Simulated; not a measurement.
# Mg_i (void) in SiC (P6_3mc): charge-transition levels and formation energies

Charge states of Mg_i (void) in SiC (P6_3mc), set against the band edges. Model: a cell of 108 host atoms with 1 Mg put in.

Program: an electronic-structure code. Level of theory: place-levels on r2SCAN runs: charge-transition levels and formation energies with image-charge correction and potential alignment at the atomic sites; PAW set soft_1. Results are calculated unless marked as measured.

**Measured values to reproduce.**

“Charge spill-out and work function of few-layer graphene on SiC(0001)” (2018, arxiv:1806.04908) quotes from earlier work for SiC, 6H (bulk crystal, literature): band gap (indirect gap, experimental literature value) 3.03 eV [Literature value cited in passing in the theory part; temperature and measurement method …].

## (1) Set-up

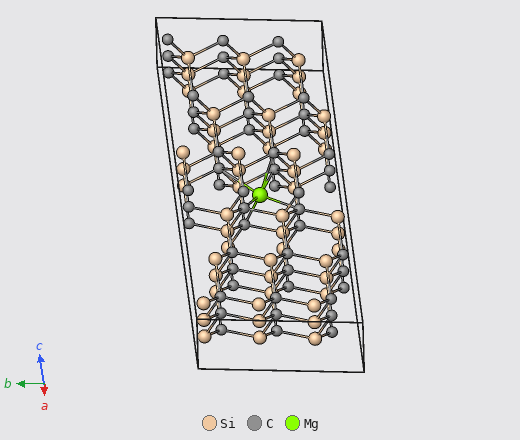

Start, viewed from a free direction; silicon light orange, carbon grey, magnesium green.

The cell holds 109 atoms: 54 Si, 54 C and 1 Mg. Cell: a = 9.236 Å, b = 9.236 Å, c = 15.108 Å, α = 90.0°, β = 90.0°, γ = 120.0°. It derives from SiC (space group P6_3mc). Nearest the centre at fractional (0.111, 0.222, 0.437): Mg109 at 0.00 Å, Si5 at 2.01 Å, Si53 at 2.01 Å, Si17 at 2.01 Å, C8 at 2.01 Å, C56 at 2.01 Å, C20 at 2.01 Å, Si74 at 2.37 Å.

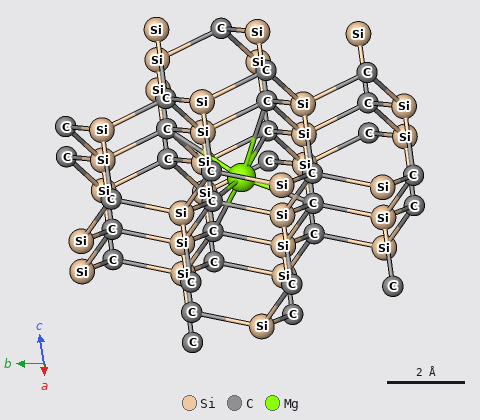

The atoms within 5 Å of the centre.

Known beforehand: the electronic dielectric constant, (7.09, 7.09, 7.35), and the static one, (10.43, 10.43, 10.95), computed on the host (DFPT, PBEsol, on the r2SCAN cell), and a cell off the functional's own equilibrium shifts the ionic part.

The cell's shortest repeat is 9.2 Å.

## (2) What was run first

Levels follow from differences of total energies between charge states, each relaxed by itself.

Random displacements of about 0.05 Å break the site symmetry at the start, so that the relaxation can reach a distorted minimum if there is one. Forces are taken at one point at (¼, ¼, ¼). The cell holds 1 electron fewer than the neutral one, with a uniform background that keeps it neutral on the whole. The electron count is odd, so at least one spin is unpaired; this run locks the moment at 1 μB.

The sampling was tested on the host first: at the k-points planned (1x1x1 shifted 0.25 0.25 0.25) its energy lies -0.041 eV an atom from the dense-mesh value, a large miss, so this sampling is coarse for the host.

One state's input; the others differ in charge, spin, start and seed, and in occupations where the table says so.

File qp1_M1.relax/input.yaml:

```yaml
crystal:
  lattice:
    - [3.07866498, 0.0, 0.0]
    - [-1.53933249, 2.66620208, 0.0]
    - [0.0, 0.0, 15.1078644]
  atoms:
    - { symbol: Si, position: [0.33333333, 0.66666667, 0.8329854] }
    - { symbol: Si, position: [0.66666667, 0.33333333, 0.3329854] }
    - { symbol: Si, position: [0.66666667, 0.33333333, 0.66650102] }
    - { symbol: Si, position: [0.33333333, 0.66666667, 0.16650102] }
    - { symbol: Si, position: [0.0, 0.0, 0.49972248] }
    - { symbol: Si, position: [0.0, 0.0, 0.99972248] }
    - { symbol: C, position: [0.0, 0.0, 0.87436694] }
    - { symbol: C, position: [0.0, 0.0, 0.37436694] }
    - { symbol: C, position: [0.33333333, 0.66666667, 0.70799668] }
    - { symbol: C, position: [0.66666667, 0.33333333, 0.20799668] }
    - { symbol: C, position: [0.66666667, 0.33333333, 0.54152848] }
    - { symbol: C, position: [0.33333333, 0.66666667, 0.04152848] }
  supercell: [3, 3, 1]
  defects:
    - { interstitial: { symbol: Mg, position: [0.111111, 0.222222, 0.437048] } }
total_charge: 1
basis:
  ecutwfc: 500
  xc_grid: 2
hamiltonian:
  xc: r2scan
  pseudopotentials: { kind: paw, paw: { folder: soft_1 } }
kpoints:
  mp_grid: { grid: [1, 1, 1], shift: [0.25, 0.25, 0.25] }
magnetization:
  spin_polarized: true
  initial_magnetization: 1
  spin_locking: { lock_magnetization: hard }
scf:
  occupations: { method: fixed }
  max_iter: 100
output:
  forces: true
  charged_corrections:
    epsilon: [7.09, 7.09, 7.35]
    static_epsilon: [10.43, 10.43, 10.95]
relax:
  f_tol: 0.02
  max_steps: 80
  random_displacement: { amplitude: 0.05, seed: 441 }
checkpoint:
  write: "../qp1_M1.relax.run"
  compress: false
  write_wavefunctions: true
  write_every: 100000
```

The run is started by

```console
$ dft run input.yaml --threads 4 --pin off --max-ram 15073MiB --backend cpu --events-out ev --progress --plain --runs-dir out
```

Defect states can disperse in a cell of this size, so the energy is taken again at a 2×2×2 shifted mesh, on the relaxed structure.

The run of this state that the levels use, under r2SCAN:

File qp1_M1.point/input.yaml:

```yaml
crystal:
  checkpoint: "../qp1_M1.relax.run"
  host: checkpoint
total_charge: 1
basis:
  ecutwfc: 500
  xc_grid: 2
hamiltonian:
  xc: r2scan
  pseudopotentials: { kind: paw, paw: { folder: soft_1 } }
kpoints:
  mp_grid: { grid: [2, 2, 2], shift: [0.5, 0.5, 0.5] }
magnetization:
  spin_polarized: true
  initial_magnetization: 1
  spin_locking: { lock_magnetization: hard }
scf:
  occupations: { method: fermi_dirac, width: 0.01 }
  max_iter: 100
output:
  forces: true
  eigenvalues: true
  charged_corrections:
    epsilon: [7.09, 7.09, 7.35]
    static_epsilon: [10.43, 10.43, 10.95]
    defect_position: [0.111111, 0.222222, 0.437048]
  eigenstates: { localisation: true }
  populations: true
  efg: {}
checkpoint:
  read: "../qp1_M1.relax.run"
  write: "../qp1_M1.point.run"
  compress: false
  write_wavefunctions: false
  write_every: 100000
```

Relaxations under r2SCAN at one point at (¼, ¼, ¼); times on 4 threads of Arm Neoverse V1, shared host:

| charge | moment (μB) | occupations | outcome | steps | largest displacement against the far atoms (Å) | time |
| --- | --- | --- | --- | --- | --- | --- |
| 0 | 0 | fixed | converged | 12 | 0.24 | 6.8 min |
| +1 | 1 | fixed | converged | 10 | 0.23 | 14 min |
| +2 | 0 | fixed | converged | 7 | 0.21 | 4.2 min |
| 0 | 2 | fixed | converged | 6 | 0.24 | 9.5 min |

Single points under r2SCAN at a 2×2×2 shifted mesh; times on 4 threads of Arm Neoverse V1, shared host:

| charge | moment (μB) | occupations | outcome | time |
| --- | --- | --- | --- | --- |
| 0 | 0 | fermi-dirac | converged | 4.9 min |
| +1 | 1 | fermi-dirac | converged | 11 min |
| +2 | 0 | fermi-dirac | converged | 3.5 min |
| 0 | 2 | fermi-dirac | converged | 10 min |

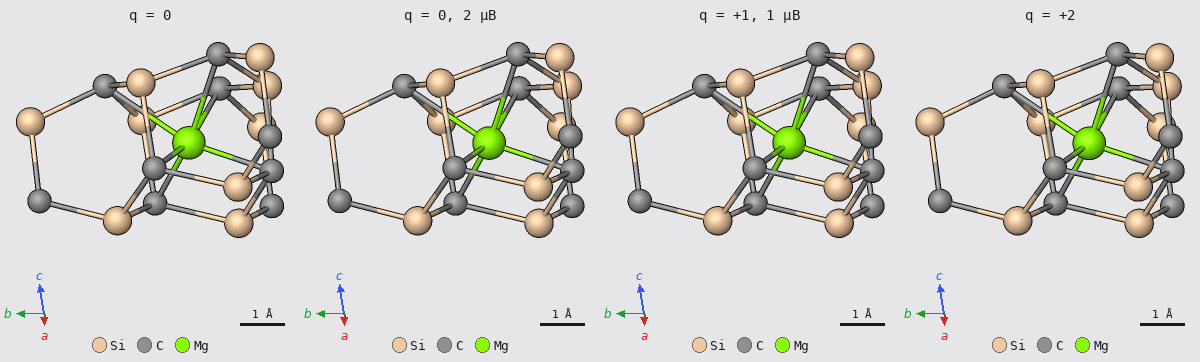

The structures near the centre after relaxation with r2SCAN, by charge.

Distances (Å) from Mg109 to the nearest atoms after relaxation with r2SCAN:

| charge | moment (μB) | 1. | 2. | 3. | 4. | 5. | 6. |
| --- | --- | --- | --- | --- | --- | --- | --- |
| 0 | 0 | C 2.02 | C 2.02 | C 2.03 | Si 2.24 | Si 2.25 | Si 2.26 |
| 0 | 2 | C 2.02 | C 2.02 | C 2.03 | Si 2.24 | Si 2.25 | Si 2.25 |
| +1 | 1 | C 2.02 | C 2.02 | C 2.03 | Si 2.24 | Si 2.25 | Si 2.25 |
| +2 | 0 | C 2.02 | C 2.02 | C 2.02 | Si 2.24 | Si 2.24 | Si 2.24 |

## (3) Placing the levels, r2SCAN

A charged cell interacts with its images and the background, and its potential has another zero than the host's. place-levels removes the first by a point-charge model, screened by the static dielectric constant since the ions have relaxed around the charge, and the second by comparing potentials at atoms far from the defect.

The host is a run of the defect-free crystal in the same cutoffs, grids and k-points, so that basis and sampling errors cancel in part in the differences. The host is run in a cell of 12 atoms on a matching mesh. Its band edges are searched through the zone by a band path, so the gap is smaller than, or equal to, that on the mesh. Chemical potentials are energies per atom of Mg (hcp), run with the same functional and cutoff.

File levels.point.yaml:

```yaml
host:
  run: host.point.run
states: [q0.point.run, qp1_M1.point.run, qp2.point.run, q0_M2.point.run]
geometry_from:
  q0.point.run: q0.relax.run
  qp1_M1.point.run: qp1_M1.relax.run
  qp2.point.run: qp2.relax.run
  q0_M2.point.run: q0_M2.relax.run
  host.point.run: host.relax.run
chemical_potentials:
  Mg:
    energy: -1926.407918
    dataset: "<sha256 of the dataset>"
epsilon: [7.09, 7.09, 7.35]
static_epsilon: [10.43, 10.43, 10.95]
vertical:
  - { from: qp1_M1.point.run, to: qp1_M1.point_neutral.run }
  - { from: qp2.point.run, to: qp2.point_neutral.run }
```

The run is started by

```console
$ dft place-levels levels.point.yaml -- --threads 4 --pin off --max-ram 15073MiB
```

Numbers of over 12 decimals in the logs are rounded to 6 here.

The program printed:

```text
[... repeated set-up lines and file paths are left out, and long positions are rounded to six places ...]
(+2/+1) 2.141 eV above the valence edge, 0.228 eV under the conduction edge
(+1/0) 2.428 eV above the valence edge, in the conduction band
formation energy of charge +2: +3.123 eV with the Fermi level at the valence edge
formation energy of charge +1: +5.264 eV with the Fermi level at the valence edge
formation energy of charge 0: +7.692 eV with the Fermi level at the valence edge
vertical +1 to 0: no energy, since no alignment is typed
  the change from vertical[0].from (qp1_M1.point.run) to vertical[0].to (qp1_M1.point_neutral.run): by its potential at epsilon [7.09, 7.09, 7.35] it stands at 0.054 0.279 0.487, with an rms radius of about 6.5 Å (3.5 3.5 4.3 Å across the planes of the cell's [...]
vertical +2 to 0: no energy, since no alignment is typed
  the change from vertical[1].from (qp2.point.run) to vertical[1].to (qp2.point_neutral.run): by its potential at epsilon [7.09, 7.09, 7.35] it stands at 0.045 0.287 0.475, with an rms radius of about 6.4 Å (3.4 3.4 4.2 Å across the planes of the cell's [...]
  edges by r2scan, gap 2.368 eV; the host is sampled to repeats of 18.47 Å
  the defect's cells are sampled to repeats of 18.47 Å, like sampling
  charge +2: -50074.0859 eV with its correction of +0.946 eV, at epsilon [10.43, 10.43, 10.95], aligned at sites: +0.1398 eV, mean over 76 atomic sites at or beyond 4.62 Å from the defect at [0.1111, 0.2222, 0.4370], with -0.000009 for the charge's moments [...]
  charge +1: -50062.5108 eV with its correction of +0.356 eV, at epsilon [10.43, 10.43, 10.95], aligned at sites: +0.1894 eV, mean over 76 atomic sites at or beyond 4.62 Å from the defect at [0.1111, 0.2222, 0.4370], with +0.000000 for the charge's moments [...]
  states[1] (qp1_M1.point.run): levels filled in part (TS 0.004 eV): its energy is of no whole electron's
  charge 0: +0.000 eV for its dipole among its images, -0.000 omitted
  states[0] (q0.point.run): levels filled in part (TS 0.008 eV): its energy is of no whole electron's
  charge 0: states[3] (q0_M2.point.run) stands 0.042 eV higher, with a moment of 2.00 μB against 0.00
  of states[2] (qp2.point.run): how wide its charge is, is not read beside other atoms or cores, and a band state would take no correction. [...]
  of states[1] (qp1_M1.point.run): how wide its charge is, is not read beside other atoms or cores, and a band state would take no correction. [...]
  of states[0] (q0.point.run): its alignment with the host at atomic sites is doubtful: the mean over the far sites moves by -0.1522 eV from their farther parts to their nearer, more than 0.05 eV. [...]
  of states[3] (q0_M2.point.run): its alignment with the host at atomic sites is doubtful: the mean over the far sites moves by -0.1619 eV from their farther parts to their nearer, more than 0.05 eV. [...]
  vertical[0].from (qp1_M1.point.run): levels filled in part (TS 0.004 eV): its energy is of no whole electron's
  of vertical[0].from (qp1_M1.point.run): its sublattices stand up to 0.0259 Å off the host's, which by the two runs' forces adds about +0.02 eV to its energy against the host's, and moves the band edges: relax the crystal first, and build the cells on it; [...]
  vertical[0].to (qp1_M1.point_neutral.run): levels filled in part (TS 0.009 eV): its energy is of no whole electron's
  of vertical[1].from (qp2.point.run): it parts from the run at its places by a charge that spreads by about 3.4 Å along one vector (1.4 Å or more is wide), by its potential at epsilon [7.09, 7.09, 7.35], taken for that of held ions (one typed too small [...]
  vertical[1].to (qp2.point_neutral.run): levels filled in part (TS 0.008 eV): its energy is of no whole electron's
```

The job ended after 0.55 s (4 threads of Arm Neoverse V1, shared host).

Levels between the charges placed, in eV above the valence top:

|  | gap (eV) | (+2/+1) | (+1/0) |
| --- | --- | --- | --- |
| r2SCAN | 2.37 | 2.14 | 2.43 |

Corrections by state:

| charge | moment (μB) | image terms and alignment (eV) | band filling (eV) | ε used | over the lowest of its charge, as the program ranks them, band filling apart (eV) |
| --- | --- | --- | --- | --- | --- |
| +2 | 0.0 | 0.946 | - | principal values (10.43, 10.43, 10.95) | 0.000 |
| +1 | 1.0 | 0.356 | - | principal values (10.43, 10.43, 10.95) | 0.000 |
| 0 | 0.0 | 0.000 | - | - | 0.000 |
| 0 | 2.0 | 0.000 | - | - | 0.042 |

The charged structures listed were also run neutral, and place-levels reads from each pair, by the potential or the spins, how wide the charge is by which they differ; that can be the carrier of either run.

| charge | rms radius (Å) | spread where it is widest against the cell (Å) | wide from (Å) | reading |
| --- | --- | --- | --- | --- |
| +2 | 6.4 | 3.45 | 1.39 | wide |
| +1 | 6.5 | 3.47 | 1.39 | wide |

The neutral runs of these pairs need not share the spin of the lowest neutral state, and very wide values only mean spread over the cell.

From the program's caveats on the states, each cut to its opening words:

- charge +2, +1 (1 μB): how wide its charge is, is not read beside other atoms or cores, and a band state would take no correction
- charge +1 (1 μB): its alignment with the host at atomic sites is doubtful: the mean over the far sites moves by -0.0898 eV from their farther parts to their nearer, more than [...]
- charge +1 (1 μB): the host's ions (past the first shell or, of a walk that freed a part, those that it held) aren't shown at rest: they stand up to 0.104 Å off their sites, 2.75 [...]
- charge +1 (1 μB): its sublattices stand up to 0.0259 Å off the host's, which by the two runs' forces adds about +0.02 eV to its energy against the host's, and moves the band [...]
- charge +1 (1 μB): its moments are held at its close (magnetization.spin_locking), by a field of 0.051 eV a Bohr magneton, and its energy and levels are of the state that this [...]
- charge +1 (1 μB), 0 (2 μB): flagged: stability check not made
- charge 0: its alignment with the host at atomic sites is doubtful: the mean over the far sites moves by -0.1522 eV from their farther parts to their nearer, more than [...]
- charge 0: its sublattices stand up to 0.0301 Å off the host's, which by the two runs' forces adds about +0.07 eV to its energy against the host's, and moves the band [...]
- charge 0: its displacements don't fall off away from the defect: farther atoms stand 0.014 Å off the host's places
- charge 0 (2 μB): its alignment with the host at atomic sites is doubtful: the mean over the far sites moves by -0.1619 eV from their farther parts to their nearer, more than [...]
- charge 0 (2 μB): its sublattices stand up to 0.0243 Å off the host's, which by the two runs' forces adds about +0.04 eV to its energy against the host's, and moves the band [...]
- charge 0 (2 μB): its displacements don't fall off away from the defect: farther atoms stand 0.012 Å off the host's places
- charge 0 (2 μB): its moments are held at its close (magnetization.spin_locking), by a field of 0.052 eV a Bohr magneton, and its energy and levels are of the state that this [...]

The host's formation energy from the elements is -0.356 eV per atom; it sets how far the chemical potentials can move.

Limit set by the element alone; other compounds of these elements are not counted. Chemical potentials from the elements' reference states: C 0.00 eV, Si -0.71 eV, Mg 0.00 eV. Formation energies (C-rich), with the Fermi level at the valence top and at the conduction bottom (gap 2.37 eV):

| charge | at valence top (eV) | at conduction bottom (eV) | correction included (eV) |
| --- | --- | --- | --- |
| +2 | 3.12 | 7.86 | 0.95 |
| +1 | 5.26 | 7.63 | 0.36 |
| 0 | 7.69 | 7.69 | 0.00 |

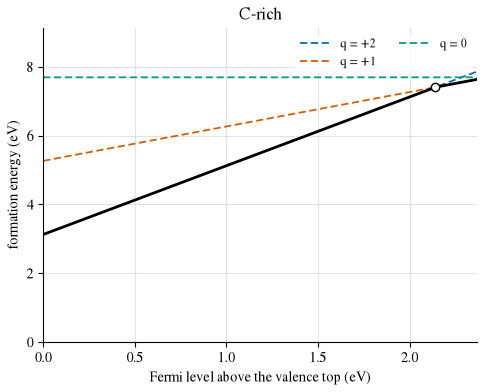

Formation energy against Fermi level; the thick line follows the lowest charge state and circles mark the transition levels.

Limit set by the element alone; other compounds of these elements are not counted. Chemical potentials from the elements' reference states: Si 0.00 eV, C -0.71 eV, Mg 0.00 eV. Formation energy by charge state (Si-rich; gap 2.37 eV):

| charge | at valence top (eV) | at conduction bottom (eV) | correction included (eV) |
| --- | --- | --- | --- |
| +2 | 3.12 | 7.86 | 0.95 |
| +1 | 5.26 | 7.63 | 0.36 |
| 0 | 7.69 | 7.69 | 0.00 |

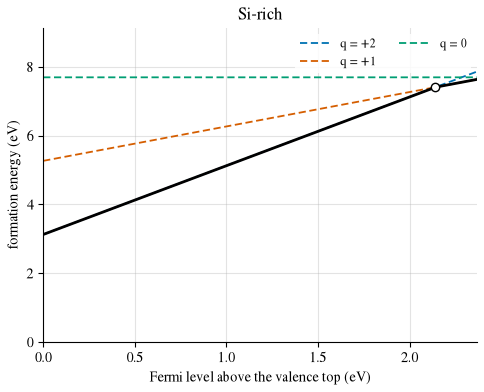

Formation energy against Fermi level; the thick line follows the lowest charge state and circles mark the transition levels.

## (4) The same at the relaxations' own k-points

The relaxations' own energies give the levels at their sampling, for comparison.

File levels.relax_mesh.yaml:

```yaml
host:
  run: host.relax.run
states: [q0.relax.run, qp1_M1.relax.run, qp2.relax.run, q0_M2.relax.run]
chemical_potentials:
  Mg:
    energy: -1926.407918
    dataset: "<sha256 of the dataset>"
```

The run is started by

```console
$ dft place-levels levels.relax_mesh.yaml -- --threads 4 --pin off --max-ram 15073MiB
```

The program printed:

```text
(+2/+1) 2.228 eV above the valence edge, 0.150 eV under the conduction edge
(+1/0) 2.424 eV above the valence edge (+2.493 eV without the band-filling correction), in the conduction band
formation energy of charge +2: +3.079 eV with the Fermi level at the valence edge
formation energy of charge +1: +5.307 eV with the Fermi level at the valence edge
formation energy of charge 0: +7.730 eV with the Fermi level at the valence edge
  edges by r2scan, gap 2.378 eV; the host is sampled to repeats of 16.00 Å
[... the lines on each state left out ...]
```

Run time: 0.19 s. Hardware: 4 threads.

Levels between neighbouring charges, in eV above the valence top:

|  | gap (eV) | (+2/+1) | (+1/0) |
| --- | --- | --- | --- |
| one point at (¼, ¼, ¼) | 2.38 | 2.23 | 2.42 |
| a 2×2×2 shifted mesh | 2.37 | 2.14 | 2.43 |

Going from one point at (¼, ¼, ¼) to a 2×2×2 shifted mesh moves the levels that carry no band-filling term by up to 0.09 eV and formation energies against the elements by up to 0.04 eV; band-filling terms, which differ between samplings, are in these energies.

## (5) Summary of results

```yaml
gap_of_the_host: 2.37 eV (r2SCAN)
level_plus_2_plus_1: 2.14 eV above the valence top
level_plus_1_over_0: 2.43 eV above the valence top, past the conduction bottom
lowest_of_the_charges_placed_just_above_the_valence_top_0p02_ev: +2
lowest_of_the_charges_placed_just_below_the_conduction_bottom_0p02_ev: +1
lowest_formation_energy_at_mid_gap_of_the_charges_run_c_rich: 5.49 eV
lowest_formation_energy_at_mid_gap_of_the_charges_run_si_rich: 5.49 eV
standing_of_these_levels: doubtful, see below
```

What this shows: Of the charges placed (0, +1 and +2), the lowest changes at 2.14 eV (+2/+1) above the valence top, in a gap of 2.37 eV. A neutral run at a charged structure lies 0.06 eV below the neutral state placed. Unless it holds a band carrier, charge 0 isn't at its lowest here, and with that energy the steps would read (+1/0) 2.37 eV, which can change which charges are lowest. (+2/+1) lies nearer to a band edge than the share of the finite-size correction in it (0.59 eV), and that correction holds for a localised charge alone. (+1/0) lies 0.06 eV from a band edge, less than the doubt on such levels. Charges above +2 and below 0 were not placed, so these runs say nothing of levels that involve them. States placed: +2 at 0 μB; +1 at 1 μB; 0 at 0 μB and 2 μB. Other spin states or structures, where not listed, weren't placed. Mg is taken at its element; compounds, which aren't counted here, bound the chemical potentials and would shift these formation energies. Going from one point at (¼, ¼, ¼) to a 2×2×2 shifted mesh moves the levels that carry no band-filling term by up to 0.09 eV and formation energies against the elements by up to 0.04 eV; band-filling terms, which differ between samplings, are in these energies. The program doubts the alignment of potentials for at least one state, a sign that the cell is small. Keep in mind: r2SCAN makes the gap too small and tends to spread out bound carriers; force components of up to 0.25 eV/Å remain in a run at the final settings.

Comparison with the measured values:

| quantity | measured | r2SCAN |
| --- | --- | --- |
| band gap (least gap of the host) (eV) | 3.03 | 2.37 (-0.66 eV) |

Measured values from arxiv:1806.04908 (2018).

Verdict: The band gap is off by -0.66 eV: a clear miss. Local and semilocal functionals usually give gaps below the measured ones. Zero-point and thermal motion shift the measured gap.

[Logs are printed without paths, hosts, clocks, repeated set-up lines and the standing remarks that a program may print on its own settings, such as how far it seeks lower states.]

[Hosts, paths, dates, database ids (printed as entryN), source tags and the programs' standing remarks are cut or masked in the printed files.]

[Where a table of states has a column of steps, it counts the stored structures, which are thinned; the runs took as many ionic steps or more.]

[A defect's name tells the site on which it was built; relaxed atoms can leave that site.]

[For some hosts the program warned that the k-mesh of the response run may be too coarse for force constants and the static dielectric constant; such warnings are not shown here.]
